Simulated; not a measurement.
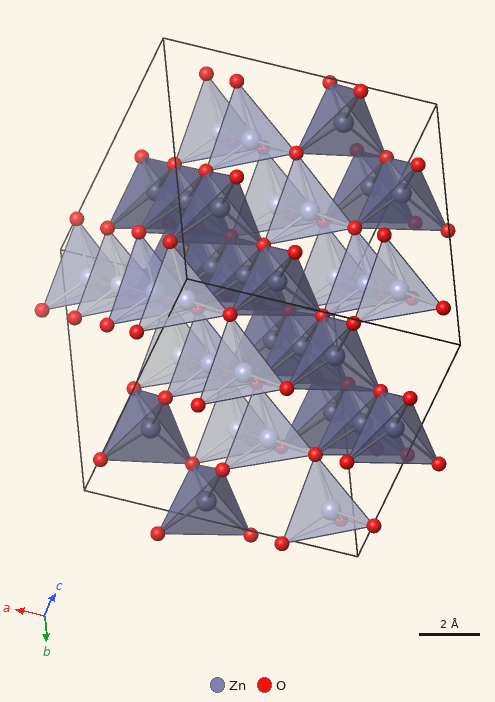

*The starting structure (polyhedral view of the cell of the calculation, seen at an oblique angle; polyhedra are completed across the faces of the cell). An atom can appear more than once, as a periodic image.*

**Run report: ZnO, geometry relaxation (part 1 of 2)**

The run: geometry relaxation of ZnO (P1, 64 atoms in the cell). Method and program: DFT PBE, scalar-relativistic, plane waves, PAW, no spin polarisation.

The structure derives from a Materials Project entry. It belongs to a series of runs on one base structure; here: the perfect supercell shaken and relaxed.

## Input file
```yaml
crystal:
  lattice:
    - [8.1984686075, 2.8400328344, 5.2931776513]
    - [-8.1984686075, -2.8400328344, 5.2931776513]
    - [1.6396937214, -8.5200985035, -5.2931776513]
  atoms:
    - { symbol: Zn, position: [0.3360809602, 0.8760275972, 0.7025696786] }
    - { symbol: Zn, position: [0.5865979509, 0.7521074704, 0.835870408] }
    - { symbol: Zn, position: [0.3477429552, 0.6342838972, 0.4688635158] }
    - { symbol: Zn, position: [0.5812757043, -0.0034743417, 0.0758262314] }
    - { symbol: Zn, position: [0.587532511, 0.5087499434, 0.5871495919] }
    - { symbol: Zn, position: [0.0861801558, 0.003643506, 0.5869231615] }
    - { symbol: Zn, position: [0.3324279474, 0.3738113135, 0.2068737302] }
    - { symbol: Zn, position: [0.8238805565, 0.8734880215, 0.2053750916] }
    - { symbol: Zn, position: [0.8397231488, 0.3768757973, 0.7106295071] }
    - { symbol: Zn, position: [0.5914481837, 0.2561627285, 0.3375673716] }
    - { symbol: Zn, position: [0.0838194958, 0.7580448661, 0.3280382897] }
    - { symbol: Zn, position: [0.3335426509, 0.1267532404, 0.9530079291] }
    - { symbol: Zn, position: [0.8313515573, 0.623313669, 0.9604286243] }
    - { symbol: Zn, position: [0.0897837404, 0.2535284329, 0.8391372315] }
    - { symbol: Zn, position: [0.8373636461, 0.1238823643, 0.4681833398] }
    - { symbol: Zn, position: [0.0764052389, 0.4911548006, 0.0807882356] }
    - { symbol: Zn, position: [0.9093960234, 0.625258011, 0.5380293136] }
    - { symbol: Zn, position: [0.1748638669, 0.5043141986, 0.6683892122] }
    - { symbol: Zn, position: [0.9218529283, 0.3783513749, 0.2875157796] }
    - { symbol: Zn, position: [0.1676776667, 0.7420530129, 0.9119078688] }
    - { symbol: Zn, position: [0.1666087311, 0.2474389591, 0.4109032062] }
    - { symbol: Zn, position: [0.6748865638, 0.7532381852, 0.4193674279] }
    - { symbol: Zn, position: [0.9221613274, 0.1329749592, 0.0429317699] }
    - { symbol: Zn, position: [0.4249601416, 0.6325985244, 0.0496898127] }
    - { symbol: Zn, position: [0.4179047238, 0.1241177349, 0.5350932649] }
    - { symbol: Zn, position: [0.1584862375, -0.0056044958, 0.1637115393] }
    - { symbol: Zn, position: [0.6667018475, 0.5005503565, 0.1710719742] }
    - { symbol: Zn, position: [0.9091315514, 0.8748896432, 0.7857335693] }
    - { symbol: Zn, position: [0.4223505023, 0.386250891, 0.8015227479] }
    - { symbol: Zn, position: [0.6645710462, 0.00141305, 0.6619511762] }
    - { symbol: Zn, position: [0.420290162, 0.8755216463, 0.2850604964] }
    - { symbol: Zn, position: [0.6670040327, 0.2530060876, 0.9111503947] }
    - { symbol: O, position: [0.5311961621, 0.0702262818, 0.7081602993] }
    - { symbol: O, position: [0.7754649677, 0.942573193, 0.835590165] }
    - { symbol: O, position: [0.5260051014, 0.8231352291, 0.4564281071] }
    - { symbol: O, position: [0.7806766268, 0.1955095232, 0.0868335048] }
    - { symbol: O, position: [0.779674017, 0.6984997204, 0.5867851104] }
    - { symbol: O, position: [0.2727051038, 0.1898141598, 0.5773292751] }
    - { symbol: O, position: [0.5195641425, 0.5624285446, 0.2025146665] }
    - { symbol: O, position: [0.0265912841, 0.06685345, 0.2135125236] }
    - { symbol: O, position: [0.0319286645, 0.566307893, 0.7170632557] }
    - { symbol: O, position: [0.7721816135, 0.4339325051, 0.3293912793] }
    - { symbol: O, position: [0.2734561069, 0.9415622432, 0.3300622299] }
    - { symbol: O, position: [0.5257532602, 0.3131331106, 0.9605694989] }
    - { symbol: O, position: [0.0281271888, 0.8130180597, 0.9532938636] }
    - { symbol: O, position: [0.2756046302, 0.443590581, 0.8341323348] }
    - { symbol: O, position: [0.0262921573, 0.3166515292, 0.4540094768] }
    - { symbol: O, position: [0.2822216236, 0.6926570066, 0.0812946937] }
    - { symbol: O, position: [0.099632456, 0.8076605263, 0.5315811594] }
    - { symbol: O, position: [0.350834151, 0.6794831558, 0.664108655] }
    - { symbol: O, position: [0.1081042816, 0.5708020634, 0.2931004617] }
    - { symbol: O, position: [0.3544610136, 0.9358817746, 0.9183603283] }
    - { symbol: O, position: [0.3584845214, 0.4421343237, 0.4148630605] }
    - { symbol: O, position: [0.8543403484, 0.9408675106, 0.4166052799] }
    - { symbol: O, position: [0.1111040347, 0.3189685542, 0.042063587] }
    - { symbol: O, position: [0.6047675808, 0.8190532629, 0.0430942809] }
    - { symbol: O, position: [0.6099554344, 0.3196185418, 0.5477937482] }
    - { symbol: O, position: [0.3563572284, 0.1904629972, 0.1667298008] }
    - { symbol: O, position: [0.8579628419, 0.693635807, 0.1771710458] }
    - { symbol: O, position: [0.1110234971, 0.0678997102, 0.7907782462] }
    - { symbol: O, position: [0.6017340771, 0.5627069839, 0.7862624328] }
    - { symbol: O, position: [0.8516809873, 0.1936884808, 0.6695828759] }
    - { symbol: O, position: [0.6103014801, 0.0661983246, 0.2947822732] }
    - { symbol: O, position: [0.8490357326, 0.4352075959, 0.9138302819] }
basis:
  ecutwfc: 420
  xc_grid: 2
kpoints:
  mp_grid: { grid: [2, 2, 2], shift: [0.5, 0.5, 0.5] }
hamiltonian:
  xc: pbe
scf:
  occupations: { method: gaussian, width: 0.02 }
output:
  forces: true
  stress: false
  eigenvalues: true
relax:
  adjacent_minimum: "off"
  f_tol: 0.03
  max_steps: 25
```

Command:
```bash
dft run input.yaml --threads 8 --pin off --max-ram 16384MiB --backend cpu --events-out ev --progress --plain --runs-dir out
```

## The program's output
```
Engine: dft, aarch64-unknown-linux-gnu
Pseudopotentials: kind: paw
Pseudopotential: Zn, paw, valence charge 12, recommended cutoff 420 eV (normal), Zn.paw
Pseudopotential: O, paw, valence charge 6, recommended cutoff 420 eV (normal), O.paw
Functional definition: PBE
  parameter kappa = 0.804
  parameter beta = 0.06672455060314922
  exchange = pbe_x(kappa = kappa, mu = beta*pi^2/3)
  correlation = pbe_c(beta = beta)
Crystal: 64 atoms, lattice volume = 788.774 Å³
Basis set: ecut = 420 eV, 15371 PW (Γ), exchange–correlation on 144×144×144 points (8 copies of the dense FFT grid, shifted against one another)
Bands: 352, of which v1, the nominal top of the filled ones, is band 288 counted from 1 (287 counted from 0)
Symmetry: 1 space group operations
Space group: P1 (ITA 1), of the structure as read, at distance tolerance 9.2e-5 Å
k-points: 4 of 8 (time reversal used)
Non-local potential: Zn, projectors of the file, l = 0: 2, l = 1: 2, l = 2: 3, l = 3: 1
Non-local potential: O, projectors of the file, l = 0: 2, l = 1: 2, l = 2: 1
PAW form: soft (Blöchl's): semilocal exchange-correlation on the pseudo side does not see the compensation charge
PAW one-centre angular grid: Zn, 590 points (default); XC on 64 Gauss nodes
PAW one-centre angular grid: O, 110 points (default); XC on 64 Gauss nodes
Initial density: superposition of atomic densities (neutral atoms: chi_scale 0, normalization atom), corrected by the library's trained network
Initial wavefunctions: pseudopotential atomic-orbital guess
Functional: x = pbe(κ = 0.804, μ = 0.2195149727645171), c = pbe(β = 0.06672455060314922)
SCF iter   1: F=—  HF=-124377.638864 eV  |F-HF|=—  |Δ(HF+E_count)|=         —  Δρ=8.74e-4  dr2=5.69e-3  ethr=1.77e-3  ⟨swp⟩=6.0  Hψ=5029  notcnv=0  defer=11
preconditioner: auto → Resta (q_TF=auto, 2.589 Å⁻¹)  ε∞=7.5  [insulator: Δε(μ)=1.604 eV  Ē_g=12.399 eV  σ=0.020 eV  W_gap=1.00  n_scr=228 (ndim 8)  ℏωp=31.7 eV  f_vac=0.041  D(μ)=0.00/eV (n_scr^D=0)  ε∞_Penn≈7.5]
SCF iter   2: F=—  HF=-124377.664486 eV  |F-HF|=—  |Δ(HF+E_count)|=   2.56e-2  Δρ=5.10e-4  dr2=1.50e-3  ethr=9.87e-7  ⟨swp⟩=3.0  Hψ=3341  notcnv=0  defer=232
SCF iter   3: F=—  HF=-124377.665501 eV  |F-HF|=—  |Δ(HF+E_count)|=   1.02e-3  Δρ=2.85e-4  dr2=7.51e-4  ethr=2.61e-7  ⟨swp⟩=2.0  Hψ=2196  notcnv=0  defer=232
SCF iter   4: F=—  HF=-124377.666071 eV  |F-HF|=—  |Δ(HF+E_count)|=   5.70e-4  Δρ=8.87e-5  dr2=1.10e-4  ethr=1.30e-7  ⟨swp⟩=2.0  Hψ=2196  notcnv=0  defer=232
iter 5 did not close the SCF: its close was put off for the readings that it lacked (scf_convergence_deferred on its scf_iter line)
SCF iter   5: F=-124377.666061 eV  HF=-124377.666070 eV  |F-HF|=8.79e-6  |Δ(HF+E_count)|=   1.52e-6  Δρ=4.49e-5  dr2=2.17e-5  ethr=1.91e-8  ⟨swp⟩=2.0  Hψ=2323  notcnv=0  defer=232
SCF iter   6: F=-124377.666068 eV  HF=-124377.666071 eV  |F-HF|=3.25e-6  |Δ(HF+E_count)|=   1.62e-6  Δρ=2.55e-5  dr2=8.01e-6  ethr=3.76e-9  ⟨swp⟩=9.0  Hψ=7640  notcnv=0
SCF 1 converged in 6 iterations: F = -124377.666068 eV  dr2 = 8.01e-6
  greatest PAW one-centre occupation: 0.987 electrons in one spin orbital (limit 2), on the Zn atom at site 23 (counted from 0), in its partial waves of l = 2
relax step   1: F+E_penalty+E_count = -124377.66606810 eV  Δ(F+E_penalty+E_count) = +0.000e0 eV  max|allowed force component| = 1.540e0 eV/Å  Δτ_max = 0.0000 Å  (6 SCF iters, dr2 threshold 2.25e-5 eV, accepted)
Initial density: handed on by an earlier stage of this run
Initial wavefunctions: those handed on with the density
iter 1 solved again at ethr=2.27e-5 eV; its pass at ethr=3.10e-3 eV (dr2=1.31e-1 eV) is discarded
SCF iter   1: F=—  HF=-124378.593568 eV  |F-HF|=—  |Δ(HF+E_count)|=         —  Δρ=6.20e-3  dr2=1.34e-1  ethr=2.27e-5  ⟨swp⟩=1.8  Hψ=4087  notcnv=0  defer=236
preconditioner: auto → Resta (q_TF=auto, 2.589 Å⁻¹)  ε∞=7.5  [insulator: Δε(μ)=1.647 eV  Ē_g=12.411 eV  σ=0.020 eV  W_gap=1.00  n_scr=228 (ndim 8)  ℏωp=31.7 eV  f_vac=0.041  D(μ)=0.00/eV (n_scr^D=0)  ε∞_Penn≈7.5]
SCF iter   2: F=—  HF=-124378.548177 eV  |F-HF|=—  |Δ(HF+E_count)|=   4.54e-2  Δρ=3.04e-3  dr2=3.25e-2  ethr=2.27e-5  ⟨swp⟩=3.0  Hψ=2216  notcnv=0  defer=236
SCF iter   3: F=—  HF=-124378.538898 eV  |F-HF|=—  |Δ(HF+E_count)|=   9.28e-3  Δρ=7.80e-4  dr2=3.83e-3  ethr=5.64e-6  ⟨swp⟩=2.0  Hψ=2216  notcnv=0  defer=236
SCF iter   4: F=—  HF=-124378.538047 eV  |F-HF|=—  |Δ(HF+E_count)|=   8.51e-4  Δρ=2.37e-4  dr2=6.60e-4  ethr=6.65e-7  ⟨swp⟩=2.0  Hψ=2291  notcnv=0  defer=236
SCF iter   5: F=—  HF=-124378.538148 eV  |F-HF|=—  |Δ(HF+E_count)|=   1.01e-4  Δρ=1.39e-4  dr2=1.80e-4  ethr=1.15e-7  ⟨swp⟩=2.0  Hψ=2196  notcnv=0  defer=236
SCF iter   6: F=-124378.538099 eV  HF=-124378.538114 eV  |F-HF|=1.53e-5  |Δ(HF+E_count)|=   3.40e-5  Δρ=5.66e-5  dr2=3.31e-5  ethr=1.74e-8  ⟨swp⟩=8.5  Hψ=7081  notcnv=0
SCF 2 converged in 6 iterations: F = -124378.538099 eV  dr2 = 3.31e-5
  greatest PAW one-centre occupation: 0.987 electrons in one spin orbital (limit 2), on the Zn atom at site 19 (counted from 0), in its partial waves of l = 2
relax step   2: F+E_penalty+E_count = -124378.53809898 eV  Δ(F+E_penalty+E_count) = -8.720e-1 eV  max|allowed force component| = 9.043e-1 eV/Å  Δτ_max = 0.0501 Å  (6 SCF iters, dr2 threshold 1.00e-4 eV, accepted)
SCF iter   1: F=—  HF=-124379.260783 eV  |F-HF|=—  |Δ(HF+E_count)|=         —  Δρ=9.81e-3  dr2=3.53e-1  ethr=4.63e-4  ⟨swp⟩=4.0  Hψ=3275  notcnv=0  defer=236
preconditioner: auto → Resta (q_TF=auto, 2.589 Å⁻¹)  ε∞=7.5  [insulator: Δε(μ)=1.664 eV  Ē_g=12.417 eV  σ=0.020 eV  W_gap=1.00  n_scr=228 (ndim 8)  ℏωp=31.7 eV  f_vac=0.041  D(μ)=0.00/eV (n_scr^D=0)  ε∞_Penn≈7.5]
SCF iter   2: F=—  HF=-124379.127335 eV  |F-HF|=—  |Δ(HF+E_count)|=   1.33e-1  Δρ=4.68e-3  dr2=8.32e-2  ethr=6.13e-5  ⟨swp⟩=3.0  Hψ=2654  notcnv=0  defer=236
SCF iter   3: F=—  HF=-124379.099005 eV  |F-HF|=—  |Δ(HF+E_count)|=   2.83e-2  Δρ=1.01e-3  dr2=6.39e-3  ethr=1.44e-5  ⟨swp⟩=2.0  Hψ=2216  notcnv=0  defer=236
SCF iter   4: F=—  HF=-124379.098605 eV  |F-HF|=—  |Δ(HF+E_count)|=   4.00e-4  Δρ=3.68e-4  dr2=1.38e-3  ethr=1.11e-6  ⟨swp⟩=2.0  Hψ=2302  notcnv=0  defer=236
SCF iter   5: F=—  HF=-124379.098773 eV  |F-HF|=—  |Δ(HF+E_count)|=   1.67e-4  Δρ=1.76e-4  dr2=3.75e-4  ethr=2.40e-7  ⟨swp⟩=2.0  Hψ=2196  notcnv=0  defer=236
SCF iter   6: F=—  HF=-124379.098750 eV  |F-HF|=—  |Δ(HF+E_count)|=   2.30e-5  Δρ=9.79e-5  dr2=8.84e-5  ethr=6.51e-8  ⟨swp⟩=2.0  Hψ=2300  notcnv=0  defer=236
SCF iter   7: F=-124379.098737 eV  HF=-124379.098737 eV  |F-HF|=5.86e-7  |Δ(HF+E_count)|=   1.25e-5  Δρ=2.08e-5  dr2=6.38e-6  ethr=8.87e-9  ⟨swp⟩=11.0  Hψ=7011  notcnv=0
SCF 3 converged in 7 iterations: F = -124379.098737 eV  dr2 = 6.38e-6
  greatest PAW one-centre occupation: 0.987 electrons in one spin orbital (limit 2), on the Zn atom at site 30 (counted from 0), in its partial waves of l = 2
relax step   3: F+E_penalty+E_count = -124379.09873660 eV  Δ(F+E_penalty+E_count) = -5.606e-1 eV  max|allowed force component| = 2.253e-2 eV/Å  Δτ_max = 0.0727 Å  (7 SCF iters, dr2 threshold 5.11e-5 eV, accepted)
iter 1 solved again at ethr=1.11e-9 eV; its pass at ethr=3.10e-3 eV (dr2=6.38e-6 eV) is discarded
SCF iter   1: F=—  HF=-124379.098622 eV  |F-HF|=—  |Δ(HF+E_count)|=         —  Δρ=2.08e-5  dr2=6.38e-6  ethr=1.11e-9  ⟨swp⟩=1.0  Hψ=3272  notcnv=0
preconditioner: auto → Resta (q_TF=auto, 2.589 Å⁻¹)  ε∞=7.5  [insulator: Δε(μ)=1.659 eV  Ē_g=12.403 eV  σ=0.020 eV  W_gap=1.00  n_scr=228 (ndim 8)  ℏωp=31.7 eV  f_vac=0.041  D(μ)=0.00/eV (n_scr^D=0)  ε∞_Penn≈7.5]
SCF iter   2: F=—  HF=-124379.098738 eV  |F-HF|=—  |Δ(HF+E_count)|=   1.16e-4  Δρ=1.41e-5  dr2=3.42e-6  ethr=1.11e-9  ⟨swp⟩=1.0  Hψ=1172  notcnv=0
SCF iter   3: F=—  HF=-124379.098739 eV  |F-HF|=—  |Δ(HF+E_count)|=   9.61e-7  Δρ=1.28e-5  dr2=1.42e-6  ethr=5.94e-10  ⟨swp⟩=2.2  Hψ=2205  notcnv=0
SCF iter   4: F=-124379.098739 eV  HF=-124379.098739 eV  |F-HF|=4.95e-10  |Δ(HF+E_count)|=   9.32e-8  Δρ=2.17e-6  dr2=3.87e-8  ethr=1.74e-11  ⟨swp⟩=4.2  Hψ=6329  notcnv=0
SCF 4 converged in 4 iterations: F = -124379.098739 eV  dr2 = 3.87e-8
relax step   4: F+E_penalty+E_count = -124379.09873871 eV  Δ(F+E_penalty+E_count) = -2.110e-6 eV  max|allowed force component| = 2.226e-2 eV/Å  Δτ_max = 0.0000 Å  (4 SCF iters, accepted)
```

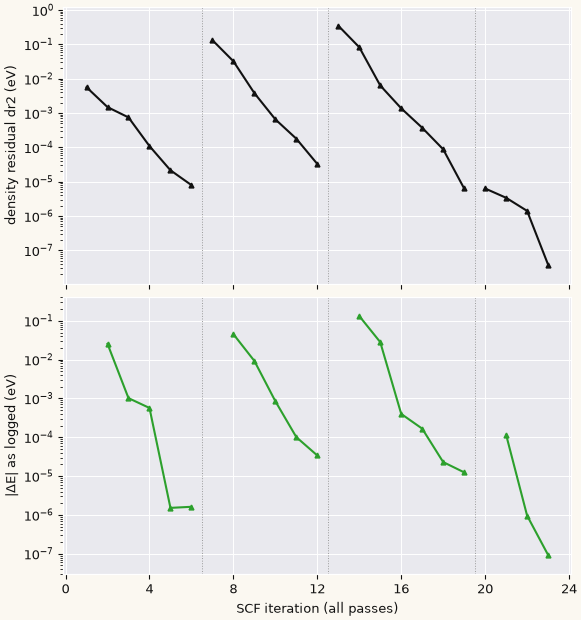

*Convergence of the self-consistent field: density residual dr2 and size of the energy change against the SCF iteration. The dotted lines part the SCF passes of the relaxation: geometry steps, rejected trials and re-solves on a re-selected basis.*

The passes take 6, 6, 7 and 4 iterations.

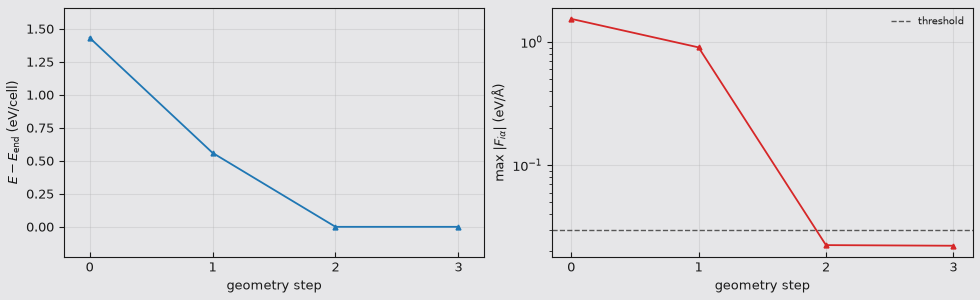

*Progress of the relaxation, step by step (the first geometry is step 0 here and step 1 in the log).*

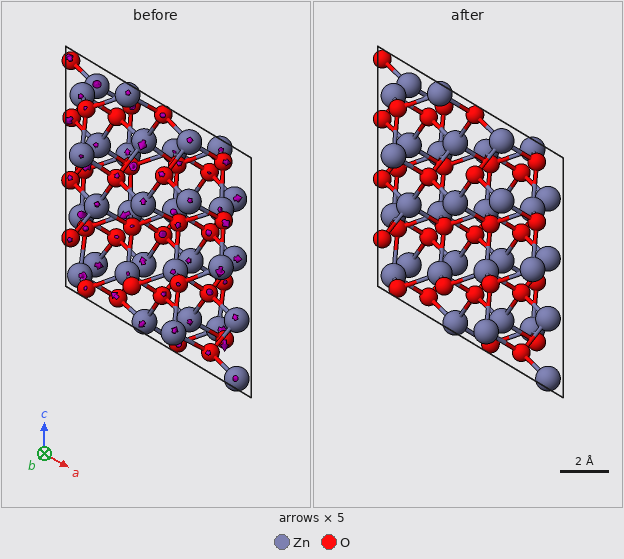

*Before (left) and after (right) the relaxation, at one scale (ball-and-stick view of the cell of the calculation, along the b axis). The pink arrows give the displacements, magnified 5 times.*

The energy falls by 1.433 eV per cell of the calculation in 3 geometry steps. The largest force component goes from 1.5 to 0.022 eV/Å. The largest moves, 0.11 Å, are those of Zn3, Zn15, Zn29 and O59. Largest moves by element: Zn 0.11 Å, O 0.11 Å. The lattice vectors keep their values. Distances before and after: Zn16–O48 2.154 → 2.007 Å, Zn17–O41 2.137 → 1.999 Å, Zn18–O50 1.882 → 2.004 Å, Zn3–O51 2.110 → 1.999 Å. Among the angles that change: O35–Zn3–O50 115.6° → 108.7°, Zn5–O61–Zn29 115.0° → 108.6°, Zn13–O45–Zn26 103.2° → 108.6°. The space group (tolerance 0.01 Å) goes from P1 (No. 1) to P6_3mc (No. 186). (Atoms are counted from 1 in the order of the input.)

```
SCF converged after 4 iterations
Free energy (F): -124379.098739 eV
Harris-Foulkes:  -124379.098739 eV  (|F-HF|=4.95e-10)
Internal energy: -124379.098739 eV  (E = F + TS)
E sigma→0 (E₀):  -124379.098739 eV
Fermi energy:    7.452625 eV
--- Per-component energies (eV) ---
  E_band       = 814.777083
  E_kinetic    = 9760.658103
  E_local      = -64894.048947  (includes V_loc(G=0)·N_el)
  E_nonlocal   = 21363.947219
  E_hartree    = 26643.337551
  E_xc         = -6708.873653
  E_vxc        = -4623.486296  (∫ρ·V_xc dr)
  E_paw        = -63690.791082  (= ΣΔE_a)
  E_vpaw       = -14079.047078  (= ΣTr[D̂ρ^β])
  E_aug_tail   = 0.066555  (compensation charges beyond the density's cutoff)
  E_ewald      = -46853.394485
  E_smearing   = -0.000000  (= −TS)
  E_closure    = -0.000000  (closes the sum)
  Σ components = -124379.098739   (vs F -124379.098739, Δ=0.00e0)
--- Forces (eV/Å), atoms counted from 1 ---
  atom   1  Zn     0.00423409     0.00138372    -0.00701790
  atom   2  Zn    -0.00035336     0.00851004    -0.00378727
  atom   3  Zn     0.00151523    -0.00209222    -0.00647995
  atom   4  Zn     0.00255256    -0.00302455     0.00167194
  atom   5  Zn    -0.00671564    -0.00046353     0.00991312
  atom   6  Zn    -0.00176806    -0.00006530     0.00042487
  atom   7  Zn    -0.00528452     0.00262078    -0.00072343
  atom   8  Zn     0.00529445    -0.00367905     0.00448898
  atom   9  Zn    -0.00446407    -0.00408722     0.00225821
  atom  10  Zn    -0.00351159    -0.00319111    -0.00467165
  atom  11  Zn     0.00505929     0.00035727    -0.00257249
  atom  12  Zn    -0.00173387     0.00421872     0.00068885
  atom  13  Zn    -0.00335286    -0.00010855     0.00318392
  atom  14  Zn     0.00255840     0.00933641     0.00184002
  atom  15  Zn     0.00025060    -0.00219835    -0.00358451
  atom  16  Zn    -0.00334013    -0.00183851     0.00656973
  atom  17  Zn    -0.00038133    -0.00314908     0.00085788
  atom  18  Zn    -0.00378073    -0.00886407    -0.01899413
  atom  19  Zn    -0.00310728    -0.00076335    -0.00224629
  atom  20  Zn    -0.00079620    -0.02226414     0.00279737
  atom  21  Zn     0.00434928    -0.01212003     0.00578170
  atom  22  Zn     0.00065702     0.00196534    -0.00075326
  atom  23  Zn     0.00268172     0.00249836    -0.00127336
  atom  24  Zn    -0.00034403     0.00592048     0.00527532
  atom  25  Zn    -0.00153334    -0.00785259    -0.00019539
  atom  26  Zn    -0.00235361     0.00178829     0.00004635
  atom  27  Zn    -0.00129263     0.00062459     0.00388349
  atom  28  Zn     0.00247642    -0.00417434     0.00192637
  atom  29  Zn     0.00276908     0.00305138     0.00603709
  atom  30  Zn     0.00702867    -0.00495922     0.00206280
  atom  31  Zn     0.00148903     0.00075778    -0.00251306
  atom  32  Zn     0.00140983    -0.00425954    -0.00927520
  atom  33  O     -0.00229977    -0.00471790     0.00441416
  atom  34  O     -0.00294899    -0.00007527     0.00120204
  atom  35  O     -0.00069267     0.00217101    -0.00286399
  atom  36  O     -0.00052930     0.00423351    -0.00001899
  atom  37  O      0.00285295     0.00352580     0.00005571
  atom  38  O      0.00058301     0.00186466    -0.00241843
  atom  39  O      0.00318179    -0.00036097    -0.00257594
  atom  40  O      0.00211809     0.00981843     0.00080039
  atom  41  O     -0.00248006     0.01153166     0.00075944
  atom  42  O      0.00301386    -0.00227452     0.00361826
  atom  43  O     -0.00000883    -0.00612553    -0.00222207
  atom  44  O      0.00062757     0.00092857     0.00087404
  atom  45  O     -0.00418521     0.00108622     0.00146696
  atom  46  O     -0.00196458     0.00210145    -0.00252431
  atom  47  O     -0.00088519     0.00484361     0.00265779
  atom  48  O      0.00036963     0.00060484    -0.00091522
```

Time and hardware: the PBE relaxation behind this (64 atoms in its input) took 2.5 min of wall time on 8 threads of Arm Neoverse V2, with a peak memory of 5.2 GiB. The host was shared, so the time is rough. The program was a development build.
